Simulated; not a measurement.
**Geometry relaxation of SiC$_{20}$ (part 1 of 4)**

SiC$_{20}$ (slab, 21 atoms in the cell), computed with DFT PBE, scalar-relativistic, plane waves, PAW, PAW set soft_1, spin-polarised.

The structure derives from an entry of the Crystallography Open Database. The input holds or restrains some coordinates. Forces given for the steps count only the free coordinates.

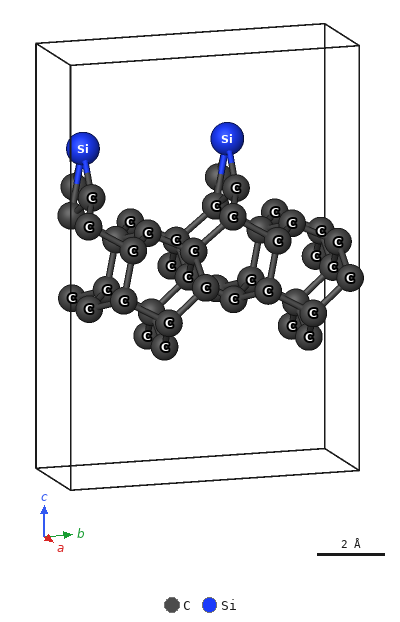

Figure 1. The starting structure (ball-and-stick view of the 1 × 2 repeat of the cell, with the vacuum cut short, seen slightly off an axis). An atom can appear more than once, as a periodic image.

Input:
```yaml
crystal:
  lattice:
    - [5.0231639045, 0.0, 0.0]
    - [-1.2557909761, 4.7123390246, 0.0]
    - [0.0, 0.0, 20.0881796772]
  atoms:
    - { symbol: C, position: [0.1817270502, 0.7269082006, 0.199122074] }
    - { symbol: C, position: [0.6817270502, 0.7269082006, 0.199122074] }
    - { symbol: C, position: [0.4247982875, 0.69919315, 0.2431906911] }
    - { symbol: C, position: [0.9247982875, 0.69919315, 0.2431906911] }
    - { symbol: C, position: [0.058675399, 0.2347015958, 0.2591995189] }
    - { symbol: C, position: [0.558675399, 0.2347015958, 0.2591995189] }
    - { symbol: C, position: [0.3511126075, 0.40445043, 0.2791662131] }
    - { symbol: C, position: [0.8511126075, 0.40445043, 0.2791662131] }
    - { symbol: C, position: [0.484989719, 0.9399588759, 0.295175041] }
    - { symbol: C, position: [0.984989719, 0.9399588759, 0.295175041] }
    - { symbol: C, position: [0.2292626802, 0.9170064981, 0.3420782789] }
    - { symbol: C, position: [0.7292626802, 0.9170064981, 0.3420782789] }
    - { symbol: C, position: [0.3665495789, 0.4663725098, 0.3546958363] }
    - { symbol: C, position: [0.8665495789, 0.4663725098, 0.3546958363] }
    - { symbol: C, position: [0.1543040109, 0.6171751839, 0.3717670282] }
    - { symbol: C, position: [0.6543040109, 0.6171751839, 0.3717670282] }
    - { symbol: C, position: [0.293385464, 0.1737953817, 0.3927986236] }
    - { symbol: C, position: [0.793385464, 0.1737953817, 0.3927986236] }
    - { symbol: C, position: [0.0625066296, 0.250342658, 0.4275240373] }
    - { symbol: C, position: [0.5625066296, 0.250342658, 0.4275240373] }
    - { symbol: Si, position: [0.3125066296, 0.250342658, 0.493816026], spin: 2.0 }
basis:
  ecutwfc: 420
kpoints:
  mp_grid: { grid: [6, 6, 1] }
hamiltonian:
  xc: pbe
  pseudopotentials: { kind: paw, paw: { folder: soft_1 } }
scf:
  occupations: { method: gaussian, width: 0.05 }
output:
  forces: true
  eigenvalues: true
  populations: true
magnetization:
  spin_polarized: true
relax:
  adjacent_minimum: "off"
  f_tol: 0.025
  max_steps: 16
  constraints:
    - { sites: [0, 1, 2, 3, 4, 5, 6, 7, 8, 9, 10, 11, 12, 13, 14, 15, 16, 17, 18, 19] }
    - { sites: [20], fix: xy }
efield:
  axis: 3
  dipole_correction: true
  ramp_width: 0.04
```

Launch command:
```bash
dft run input.yaml --threads 4 --pin off --max-ram 12288MiB --backend cpu --events-out ev --progress --plain --runs-dir out
```

What the program printed:
```
Engine: dft, aarch64-unknown-linux-gnu
Pseudopotentials: kind: paw
Pseudopotential: C, paw, valence charge 4, recommended cutoff 420 eV (normal), [file]
Pseudopotential: Si, paw, valence charge 4, recommended cutoff 420 eV (normal), [file]
Functional definition: PBE
  parameter kappa = 0.804
  parameter beta = 0.06672455060314922
  exchange = pbe_x(kappa = kappa, mu = beta*pi^2/3)
  correlation = pbe_c(beta = beta)
Crystal: 21 atoms, lattice volume = 475.504 Å³
Basis set: ecut = 420 eV, 9291 PW (Γ), exchange–correlation on 72×72×270 points (8 copies of the dense FFT grid, shifted against one another)
Bands: 64, of which v1, the nominal top of the filled ones, is band 42 counted from 1 (41 counted from 0)
Symmetry: 1 space group operations
k-points: 20 of 36 (time reversal used)
Non-local potential: C, projectors of the file, l = 0: 2, l = 1: 2, l = 2: 1
Non-local potential: Si, projectors of the file, l = 0: 2, l = 1: 2, l = 2: 1
PAW form: soft (Blöchl's): semilocal exchange-correlation on the pseudo side does not see the compensation charge
PAW one-centre angular grid: C, 110 points (default); XC on 64 Gauss nodes
PAW one-centre angular grid: Si, 110 points (default); XC on 64 Gauss nodes
Initial density: superposition of atomic densities (neutral atoms: chi_scale 0, normalization atom)
Starting moments: Σ|m| = 2 μB on 1 of 21 sites
Initial wavefunctions: pseudopotential atomic-orbital guess
Functional: x = pbe(κ = 0.804, μ = 0.2195149727645171), c = pbe(β = 0.06672455060314922)
```

Cost: the PBE relaxation behind this (21 atoms in its input) needed 4.3 min of wall time on 4 threads of Arm Neoverse V2, with a peak memory of 1.5 GiB. The host was shared with other jobs. The program was a development build.
